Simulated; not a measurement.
# PtTe₂: zone-centre modes as displacements

Moncheite (PtTe₂), trigonal, space group P3̄m1 (No. 164). The arrows show how the atoms move in three of the vibrations at the zone centre; half a period later all arrows turn round. Modes computed with LDA by linear response (a plane-wave cutoff of 420 eV and 15 × 15 × 10 k-points), at the computed lattice constants.

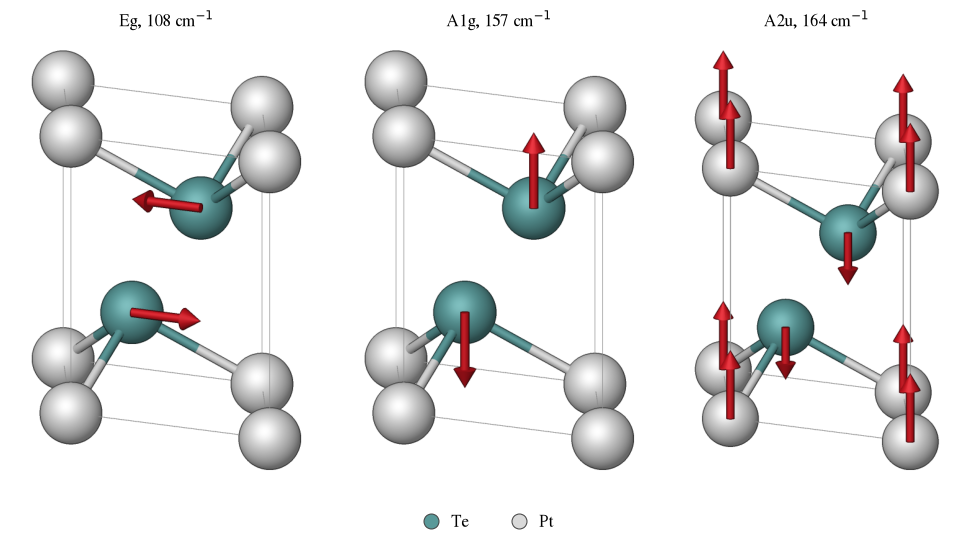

- The Eg mode at 108 cm⁻¹ is twofold, so the motion can also point elsewhere; in it the Pt atom stays at rest and the Te atoms move.
- The A1g mode at 157 cm⁻¹: the Pt atom stays at rest and the Te atoms move.
- The A2u mode at 164 cm⁻¹: Pt has 57 % of the kinetic energy.

Run time: 7.2 min on 4 threads of AMD EPYC (Zen 3), shared host (DFPT phonons, LDA, Te2Pt, 3 atoms, k-mesh 15×15×10, cutoff 420 eV).
